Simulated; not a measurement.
# Sb_O in ThTi2O6 (C2/m): charge-transition levels and formation energies

Wanted: the transition levels of a substitutional impurity in ThTi2O6 (C2/m), from a cell of 36 host atoms with 1 O taken out and 1 Sb put in.

Main program and level: unnamed code; place-levels on PBEsol runs: charge-transition levels and formation energies with image-charge correction and potential alignment at the atomic sites.

**1. The structure**

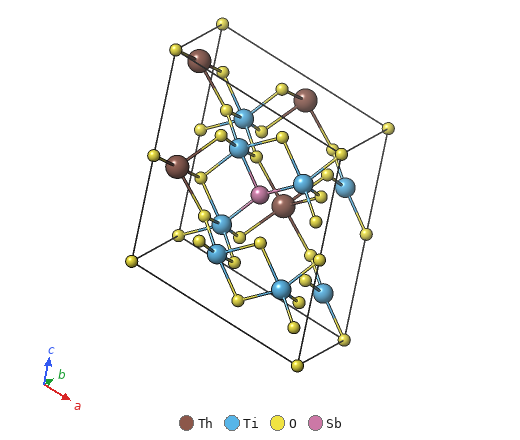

The cell as given, slightly off an axis (thorium brown, titanium blue, oxygen yellow, antimony pink). Bonds to atoms that aren't drawn are left out. Some periodic images of atoms are drawn too.

The cell holds 36 atoms: 4 Th, 8 Ti, 23 O and 1 Sb. Cell: a = 7.981 Å, b = 8.814 Å, c = 10.563 Å, α = 47.6°, β = 103.6°, γ = 77.8°. It derives from ThTi2O6 (space group C2/m). Nearest the centre at fractional (0.437, 0.161, 0.563): Sb14 at 0.00 Å, Ti8 at 1.97 Å, Ti5 at 1.97 Å, Ti10 at 2.10 Å, O20 at 2.54 Å, O17 at 2.54 Å, O24 at 2.63 Å, O21 at 2.63 Å.

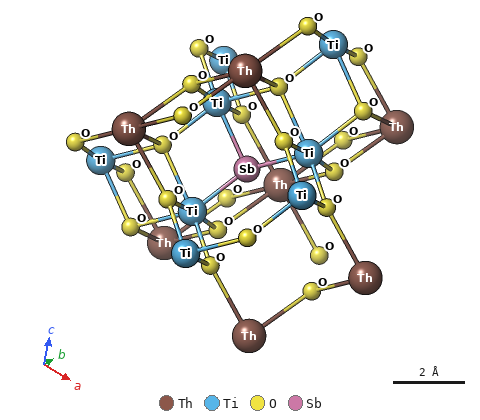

The atoms within 5 Å of the centre.

The host's dielectric constants go in as inputs: principal values (5.17, 5.68, 5.77) for the electrons alone, principal values (19.82, 32.71, 40.56) with the ions, from a response run on this crystal (DFPT, PBEsol) at that run's own cell.

The cell's shortest repeat is 7.6 Å.

**2. What was run first**

Levels follow from differences of total energies between charge states, each relaxed by itself.

Each atom starts 0.08 Å or so off its site in a random direction: a symmetric start keeps its symmetry, and would miss off-centre moves and Jahn–Teller distortions. Forces are taken at the zone centre alone. The cell holds 1 electron more than the neutral one, with a uniform background that keeps it neutral on the whole.

The sampling was tested on the host first: at the k-points planned (1x1x1 Gamma-centred) its energy lies -0.003 eV an atom from the dense-mesh value, under the bound of 0.02 eV set for this test; that bounds the host's error, not the defect's.

One of the inputs; charge, spin and start change from state to state.

The input, qm1.relax/input.yaml:

```yaml
crystal:
  lattice:
    - [-3.45695774, 3.80888117, 6.10237133]
    - [6.39536449, 0.0, 6.06550118]
    - [9.85232223, 3.80888117, -0.03687014]
  atoms:
    - { symbol: Th, position: [0.0, 0.0, 0.0] }
    - { symbol: Th, position: [0.0, 0.0, 0.5] }
    - { symbol: Th, position: [0.5, 0.5, 0.0] }
    - { symbol: Th, position: [0.5, 0.5, 0.5] }
    - { symbol: Ti, position: [0.21492243, 0.39172326, 0.28507757] }
    - { symbol: Ti, position: [0.21492243, 0.39172326, 0.78507757] }
    - { symbol: Ti, position: [0.71492243, 0.89172326, 0.28507757] }
    - { symbol: Ti, position: [0.71492243, 0.89172326, 0.78507757] }
    - { symbol: Ti, position: [0.28507757, 0.10827674, 0.21492243] }
    - { symbol: Ti, position: [0.28507757, 0.10827674, 0.71492243] }
    - { symbol: Ti, position: [0.78507757, 0.60827674, 0.21492243] }
    - { symbol: Ti, position: [0.78507757, 0.60827674, 0.71492243] }
    - { symbol: O, position: [0.43689662, 0.16078592, 0.06310338] }
    - { symbol: O, position: [0.43689662, 0.16078592, 0.56310338] }
    - { symbol: O, position: [0.93689662, 0.66078592, 0.06310338] }
    - { symbol: O, position: [0.93689662, 0.66078592, 0.56310338] }
    - { symbol: O, position: [0.06310338, 0.33921408, 0.43689662] }
    - { symbol: O, position: [0.06310338, 0.33921408, 0.93689662] }
    - { symbol: O, position: [0.56310338, 0.83921408, 0.43689662] }
    - { symbol: O, position: [0.56310338, 0.83921408, 0.93689662] }
    - { symbol: O, position: [0.27434707, 0.61943501, 0.22565293] }
    - { symbol: O, position: [0.27434707, 0.61943501, 0.72565293] }
    - { symbol: O, position: [0.77434707, 0.11943501, 0.22565293] }
    - { symbol: O, position: [0.77434707, 0.11943501, 0.72565293] }
    - { symbol: O, position: [0.16786483, 0.14309006, 0.33213517] }
    - { symbol: O, position: [0.16786483, 0.14309006, 0.83213517] }
    - { symbol: O, position: [0.66786483, 0.64309006, 0.33213517] }
    - { symbol: O, position: [0.66786483, 0.64309006, 0.83213517] }
    - { symbol: O, position: [0.33213517, 0.35690994, 0.16786483] }
    - { symbol: O, position: [0.33213517, 0.35690994, 0.66786483] }
    - { symbol: O, position: [0.83213517, 0.85690994, 0.16786483] }
    - { symbol: O, position: [0.83213517, 0.85690994, 0.66786483] }
    - { symbol: O, position: [0.22565293, 0.88056499, 0.27434707] }
    - { symbol: O, position: [0.22565293, 0.88056499, 0.77434707] }
    - { symbol: O, position: [0.72565293, 0.38056499, 0.27434707] }
    - { symbol: O, position: [0.72565293, 0.38056499, 0.77434707] }
  supercell: [1, 1, 1]
  defects: [{ substitution: { at: 13, symbol: Sb } }]
total_charge: -1
basis:
  ecutwfc: 420
  xc_grid: 2
hamiltonian:
  xc: pbesol
kpoints:
  mp_grid: { grid: [1, 1, 1] }
scf:
  occupations: { method: fixed }
  max_iter: 60
output:
  forces: true
  charged_corrections:
    epsilon: [[5.55, 0.0, 0.29], [0.0, 5.68, 0.0], [0.29, 0.0, 5.39]]
    static_epsilon: [[24.63, 0.0, 6.23], [0.0, 40.56, 0.0], [6.23, 0.0, 27.9]]
relax:
  f_tol: 0.02
  max_steps: 80
  random_displacement: { amplitude: 0.08, seed: 6297 }
checkpoint:
  write: "../qm1.relax.run"
  compress: false
  write_wavefunctions: true
  write_every: 100000
```

On the command line:

```bash
$ dft run input.yaml --threads 4 --pin off --max-ram 7536MiB --backend cpu --events-out ev --progress --plain --runs-dir out
```

The relaxed structure is kept and the sampling changed to a 2×2×2 shifted mesh.

The run of this state that the levels use, under PBEsol:

The input, qm1.point/input.yaml:

```yaml
crystal:
  checkpoint: "../qm1.relax.run"
  host: checkpoint
total_charge: -1
basis:
  ecutwfc: 420
  xc_grid: 2
hamiltonian:
  xc: pbesol
kpoints:
  mp_grid: { grid: [2, 2, 2], shift: [0.5, 0.5, 0.5] }
scf:
  occupations: { method: fermi_dirac, width: 0.01 }
  max_iter: 60
output:
  forces: true
  eigenvalues: true
  charged_corrections:
    epsilon: [[5.55, 0.0, 0.29], [0.0, 5.68, 0.0], [0.29, 0.0, 5.39]]
    static_epsilon: [[24.63, 0.0, 6.23], [0.0, 40.56, 0.0], [6.23, 0.0, 27.9]]
    defect_position: [0.436897, 0.160786, 0.563103]
  eigenstates: { localisation: true }
  populations: true
  band_densities: [{ bands: [v1, v1] }, { bands: [c1, c1] }]
  write_density: true
  write_potential: true
  volumetric_format: npy
checkpoint:
  read: "../qm1.relax.run"
  write: "../qm1.point.run"
  compress: false
  write_wavefunctions: false
  write_every: 100000
```

Relaxations under PBEsol at the zone centre alone; times on 4 threads of Arm Neoverse V1, shared host:

| charge | moment (μB) | occupations | outcome | steps | largest displacement against the far atoms (Å) | time |
| --- | --- | --- | --- | --- | --- | --- |
| −1 | 0 | fixed | converged | 19 | 1.43 | 46 s |
| 0 | 1 | fixed | converged | 25 | 1.83 | 2.1 min |

Single points under PBEsol at a 2×2×2 shifted mesh; times on 4 threads of Arm Neoverse V1, shared host:

| charge | moment (μB) | occupations | outcome | time |
| --- | --- | --- | --- | --- |
| −1 | 0 | fermi-dirac | converged | 34 s |
| 0 | 1 | fermi-dirac | converged | 82 s |

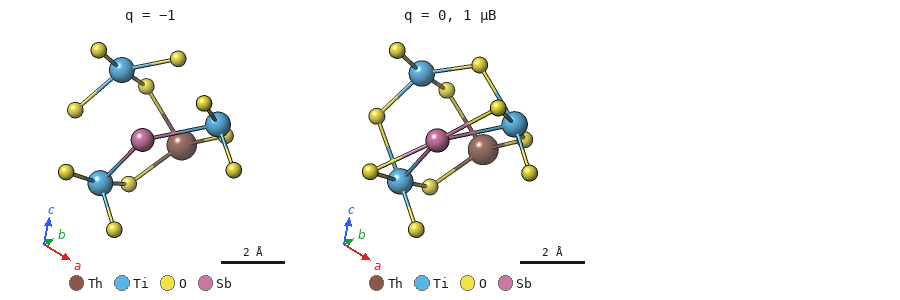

The structures near the centre after relaxation with PBEsol, by charge.

Distances (Å) from Sb14 to the nearest atoms after relaxation with PBEsol:

| charge | moment (μB) | 1. | 2. | 3. | 4. | 5. | 6. |
| --- | --- | --- | --- | --- | --- | --- | --- |
| −1 | 0 | Ti 2.54 | Ti 2.54 | O 2.67 | O 2.67 | Ti 2.85 | O 2.85 |
| 0 | 1 | O 2.35 | O 2.35 | Ti 2.70 | Ti 2.70 | O 2.78 | Ti 2.85 |

**3. Placing the levels, PBEsol**

A charged cell interacts with its images and the background, and its potential has another zero than the host's. place-levels removes the first by a point-charge model, screened by the static dielectric constant since the ions have relaxed around the charge, and the second by comparing potentials at atoms far from the defect.

The host is a run of the defect-free crystal in the same cutoffs, grids and k-points, so that basis and sampling errors cancel in part in the differences. Its band edges come from a run of the primitive cell that searches the zone for them. The host is run in a cell of 18 atoms on a matching mesh. Chemical potentials are energies per atom of O (O2 molecule) and Sb (A7 rhombohedral), run with the same functional and cutoff.

The input, levels.point.yaml:

```yaml
host:
  run: host.point.run
  levels_from: { run: edges.point.run }
states: [qm1.point.run, q0_M1.point.run]
geometry_from:
  qm1.point.run: qm1.relax.run
  q0_M1.point.run: q0_M1.relax.run
  host.point.run: host.relax.run
chemical_potentials:
  O:
    energy: -558.282649
    dataset: "<sha256 of the dataset>"
  Sb:
    energy: -6408.086395
    dataset: "<sha256 of the dataset>"
epsilon:
  - [5.55, 0.0, 0.29]
  - [0.0, 5.68, 0.0]
  - [0.29, 0.0, 5.39]
static_epsilon:
  - [24.63, 0.0, 6.23]
  - [0.0, 40.56, 0.0]
  - [6.23, 0.0, 27.9]
vertical:
  - { from: qm1.point.run, to: qm1.point_neutral.run }
```

On the command line:

```bash
$ dft place-levels levels.point.yaml -- --threads 4 --pin off --max-ram 7536MiB
```

Numbers of over 12 decimals in the logs are rounded to 6 here.

Output:

```text
[... repeated set-up lines and file paths are left out, and long positions are rounded to six places ...]
(0/-1) 2.369 eV above the valence edge, 0.601 eV under the conduction edge
formation energy of charge 0: +9.439 eV with the Fermi level at the valence edge
formation energy of charge -1: +11.808 eV with the Fermi level at the valence edge
vertical -1 to 0: no energy, since no alignment is typed
  the change from vertical[0].from (qm1.point.run) to vertical[0].to (qm1.point_neutral.run): by its potential at epsilon [[5.55, 0, 0.29], [0, 5.68, 0], [0.29, 0, 5.39]] it stands at 0.440 0.997 0.561, with an rms radius of about 3.2 Å (2.0 1.6 2.0 Å across [...]
  edges by pbesol of host.levels_from (edges.point.run), its mesh sampled to repeats of 30.47 Å (the valence edge +0.162 eV and the conduction edge -0.188 eV from those of the host's own run), gap 2.970 eV; the host is sampled to repeats of 15.96 Å
  the defect's cells are sampled to repeats of 15.96 Å, like sampling
  charge 0: +0.000 eV for its dipole among its images, +0.000 omitted
  charge -1: -91366.4685 eV with its correction of -0.665 eV, at epsilon [[24.63, 0, 6.23], [0, 40.56, 0], [6.23, 0, 27.9]], aligned at sites: +0.7526 eV, mean over 21 atomic sites at or beyond 3.81 Å from the host's site at [0.4374, 0.1641, 0.5626] by the [...]
  of states[1] (q0_M1.point.run): its alignment with the host at atomic sites is doubtful: the mean over the far sites moves by -0.0963 eV from their farther parts to their nearer, more than 0.05 eV. [...]
  of states[0] (qm1.point.run): it parts from the run at its places by a charge that spreads by about 2 Å along one vector (1.2 Å or more is wide), by its potential at epsilon [[5.55, 0, 0.29], [0, 5.68, 0], [0.29, 0, 5.39]], taken for that of held ions (one [...]
  of vertical[0].from (qm1.point.run): its sublattices stand up to 0.1914 Å off the host's, which by the two runs' forces adds about +0.08 eV to its energy against the host's, and moves the band edges: relax the crystal first, and build the cells on it; [...]
```

It took 0.22 s on 4 threads of Arm Neoverse V1, shared host.

Under PBEsol the gap is 2.97 eV, (0/−1) 2.37 eV.

Levels between the charges placed, in eV above the valence top:

|  | gap (eV) | (0/−1) |
| --- | --- | --- |
| PBEsol | 2.97 | 2.37 |

Corrections by state:

| charge | moment (μB) | image terms and alignment (eV) | band filling (eV) | ε used | over the lowest of its charge, as the program ranks them, band filling apart (eV) |
| --- | --- | --- | --- | --- | --- |
| 0 | 1.0 | 0.000 | - | - | 0.000 |
| −1 | 0.0 | -0.665 | - | principal values (19.82, 32.71, 40.56) | 0.000 |

The charged structures listed were also run neutral, and place-levels reads from each pair, by the potential or the spins, how wide the charge is by which they differ; that can be the carrier of either run.

| charge | rms radius (Å) | spread where it is widest against the cell (Å) | wide from (Å) | reading |
| --- | --- | --- | --- | --- |
| −1 | 3.2 | 2.00 | 1.15 | wide |

The neutral runs of these pairs need not share the spin of the lowest neutral state, and very wide values only mean spread over the cell.

From the program's caveats on the states, each cut to its opening words:

- charge 0 (1 μB): its alignment with the host at atomic sites is doubtful: the mean over the far sites moves by -0.0963 eV from their farther parts to their nearer, more than [...]
- charge 0 (1 μB): its sublattices stand up to 0.1406 Å off the host's, which by the two runs' forces adds about +0.10 eV to its energy against the host's, and moves the band [...]
- charge −1: it parts from the run at its places by a charge that spreads by about 2 Å along one vector (1.2 Å or more is wide), by its potential at epsilon [[5.55, 0, [...]
- charge −1: its alignment with the host at atomic sites is doubtful: the mean over the far sites moves by -0.1288 eV from their farther parts to their nearer, more than [...]
- charge −1: the host's ions (past the first shell or, of a walk that freed a part, those that it held) aren't shown at rest: they stand up to 0.665 Å off their sites, 2.76 [...]
- charge −1: its sublattices stand up to 0.1914 Å off the host's, which by the two runs' forces adds about +0.08 eV to its energy against the host's, and moves the band [...]

Chemical potentials of the elements' reference phases, run alike. Formation energy by charge state (elemental references; gap 2.97 eV):

| charge | at valence top (eV) | at conduction bottom (eV) | correction included (eV) |
| --- | --- | --- | --- |
| 0 | 9.44 | 9.44 | 0.00 |
| −1 | 11.81 | 8.84 | -0.67 |

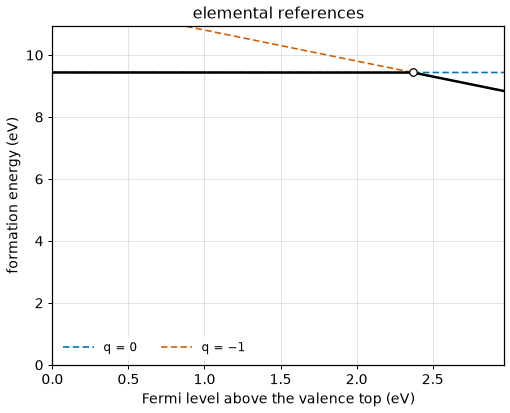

Formation energy against Fermi level; the thick line follows the lowest charge state and circles mark the transition levels.

**4. The same at the relaxations' own k-points**

The relaxations' own energies give the levels at their sampling, for comparison.

The input, levels.relax_mesh.yaml:

```yaml
host:
  run: host.relax.run
  levels_from: { run: edges.relax.run }
states: [qm1.relax.run, q0_M1.relax.run]
chemical_potentials:
  O:
    energy: -558.282649
    dataset: "<sha256 of the dataset>"
  Sb:
    energy: -6408.086395
    dataset: "<sha256 of the dataset>"
```

On the command line:

```bash
$ dft place-levels levels.relax_mesh.yaml -- --threads 4 --pin off --max-ram 7536MiB
```

Output:

```text
(0/-1) 2.679 eV above the valence edge, 0.291 eV under the conduction edge
formation energy of charge 0: +8.985 eV with the Fermi level at the valence edge
formation energy of charge -1: +11.664 eV with the Fermi level at the valence edge
  edges by pbesol of host.levels_from (edges.relax.run), its mesh sampled to repeats of 30.47 Å (the valence edge +0.044 eV and the conduction edge -0.260 eV from those of the host's own run), gap 2.970 eV; the host is sampled to repeats of 7.62 Å
[... the lines on each state left out ...]
```

It took 0.11 s on 4 threads.

Levels between neighbouring charges, in eV above the valence top:

|  | gap (eV) | (0/−1) |
| --- | --- | --- |
| the zone centre alone | 2.97 | 2.68 |
| a 2×2×2 shifted mesh | 2.97 | 2.37 |

Going from the zone centre alone to a 2×2×2 shifted mesh moves the levels that carry no band-filling term by up to 0.31 eV and formation energies against the elements by up to 0.45 eV.

**5. Placing the levels, r2SCAN**

r2SCAN on the same structure is run to see how far the result rests on the functional, though not on the errors that semilocal functionals share; the sampling changes too, to the zone centre alone, so differences hold both changes.

The input, qm1.r2scan/input.yaml:

```yaml
crystal:
  checkpoint: "../qm1.relax.run"
  host: checkpoint
total_charge: -1
basis:
  ecutwfc: 500
  xc_grid: 2
hamiltonian:
  xc: r2scan
kpoints:
  mp_grid: { grid: [1, 1, 1] }
scf:
  occupations: { method: fermi_dirac, width: 0.01 }
  max_iter: 60
output:
  forces: true
  eigenvalues: true
  charged_corrections:
    epsilon: [[5.55, 0.0, 0.29], [0.0, 5.68, 0.0], [0.29, 0.0, 5.39]]
    static_epsilon: [[24.63, 0.0, 6.23], [0.0, 40.56, 0.0], [6.23, 0.0, 27.9]]
    defect_position: [0.436897, 0.160786, 0.563103]
checkpoint:
  write: "../qm1.r2scan.run"
  compress: false
  write_wavefunctions: false
  write_every: 100000
```

Run time: 8.8 s. Hardware: 4 threads; peak memory 0.99 GiB; 32 s of CPU time.

The input, levels.r2scan.yaml:

```yaml
host:
  run: host.r2scan.run
  levels_from: { run: edges.r2scan.run }
states: [qm1.r2scan.run, q0_M1.r2scan.run]
geometry_from:
  qm1.r2scan.run: qm1.relax.run
  q0_M1.r2scan.run: q0_M1.relax.run
  host.r2scan.run: host.relax.run
chemical_potentials:
  O:
    energy: -565.983079
    dataset: "<sha256 of the dataset>"
  Sb:
    energy: -6499.126776
    dataset: "<sha256 of the dataset>"
```

On the command line:

```bash
$ dft place-levels levels.r2scan.yaml -- --threads 4 --pin off --max-ram 7536MiB
```

Output:

```text
(0/-1) 2.859 eV above the valence edge, 0.529 eV under the conduction edge
formation energy of charge 0: +9.870 eV with the Fermi level at the valence edge
formation energy of charge -1: +12.729 eV with the Fermi level at the valence edge
  edges by r2scan of host.levels_from (edges.r2scan.run), its mesh sampled to repeats of 30.47 Å (the valence edge +0.055 eV and the conduction edge -0.245 eV from those of the host's own run), gap 3.387 eV; the host is sampled to repeats of 7.62 Å
[... the lines on each state left out ...]
```

The job ended after 0.16 s (4 threads).

Under r2SCAN the gap is 3.39 eV, (0/−1) 2.86 eV.

**6. Another choice**

The levels are placed again with one choice changed, to see how much they rest on it.

The input, levels.try0.yaml:

```yaml
host:
  run: host.point.run
  levels_from: { run: edges.point.run }
states: [qm1.point.run, q0_M1.point.run]
geometry_from:
  qm1.point.run: qm1.relax.run
  q0_M1.point.run: q0_M1.relax.run
  host.point.run: host.relax.run
chemical_potentials:
  O:
    energy: -558.282649
    dataset: "<sha256 of the dataset>"
  Sb:
    energy: -6408.086395
    dataset: "<sha256 of the dataset>"
epsilon: 1.0001
static_epsilon: 1.0001
vertical:
  - { from: qm1.point.run, to: qm1.point_neutral.run }
```

On the command line:

```bash
$ dft place-levels levels.try0.yaml -- --threads 4 --pin off --max-ram 7536MiB
```

Output:

```text
(0/-1) 3.148 eV above the valence edge (+4.041 eV without the band-filling correction), in the conduction band
formation energy of charge 0: +9.439 eV with the Fermi level at the valence edge
formation energy of charge -1: +12.587 eV with the Fermi level at the valence edge
vertical -1 to 0: no energy, since no alignment is typed
[...]
[... the lines on each state left out ...]
```

The job ended after 0.22 s (4 threads).

The change: no screening of the image charge.

Levels in eV above the valence top; the changed ones are not the defect's:

|  | gap (eV) | (0/−1) |
| --- | --- | --- |
| changed | 2.97 | 3.15 |
| as set up | 2.97 | 2.37 |

The largest shift is 0.78 eV, band-filling terms included.

**7. Side by side**

Levels between neighbouring charges, in eV above each run's own valence top:

|  | gap (eV) | (0/−1) | CPU time a state at this stage (restarts are quicker than cold starts) |
| --- | --- | --- | --- |
| PBEsol, 2×2×2 shifted mesh | 2.97 | 2.37 | 3.7 min |
| r2SCAN on PBEsol structures, zone centre alone | 3.39 | 2.86 | 63 s |

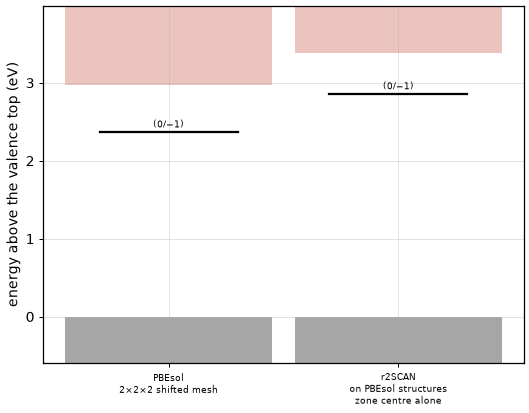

Levels between stable charges at each rung, each against its own band edges (shaded).

**8. Outcome**

```
gap of the host                                                             : 2.97 eV (PBEsol)
level (0/minus 1)                                                           : 2.37 eV above the valence top
lowest of the charges placed, just above the valence top (0.02 eV)          : 0
lowest of the charges placed, just below the conduction bottom (0.02 eV)    : −1
lowest formation energy at mid-gap of the charges run, elemental references : 9.44 eV
```

**Reading.** Of the charges placed (−1 and 0), the lowest changes at 2.37 eV (0/−1) above the valence top, in a gap of 2.97 eV. (0/−1) lies nearer to a band edge than the share of the finite-size correction in it (0.67 eV), and that correction holds for a localised charge alone. Charges above 0 and below −1 were not placed, so these runs say nothing of levels that involve them. States placed: 0 at 1 μB; −1 at 0 μB. Other spin states or structures, where not listed, weren't placed. At charge −1 and 0 the atom put in ends up to 1.8 Å from its starting place, so the name tells the start alone and the levels can join different sites. Sb is taken at its element; compounds, which aren't counted here, bound the chemical potentials and would shift these formation energies. Going from the zone centre alone to a 2×2×2 shifted mesh moves the levels that carry no band-filling term by up to 0.31 eV and formation energies against the elements by up to 0.45 eV. The program doubts the alignment of potentials for at least one state, a sign that the cell is small. Keep in mind: the images are only 7.6 Å apart; PBEsol makes the gap too small and tends to spread out bound carriers; where a gas molecule sets a chemical potential or the host's formation energy, its binding is uncorrected; spin–orbit coupling, which can matter with heavy atoms, is left out; force components of up to 0.77 eV/Å remain in a run at the final settings.

[Logs are printed without paths, hosts, clocks, repeated set-up lines and the standing remarks that a program may print on its own settings, such as how far it seeks lower states.]

[Hosts, paths, dates, database ids (printed as entryN), source tags and the programs' standing remarks are cut or masked in the printed files.]

[Where a table of states has a column of steps, it counts the stored structures, which are thinned; the runs took as many ionic steps or more.]

[A defect's name tells the site on which it was built; relaxed atoms can leave that site.]

[For some hosts the program warned that the k-mesh of the response run may be too coarse for force constants and the static dielectric constant; such warnings are not shown here.]
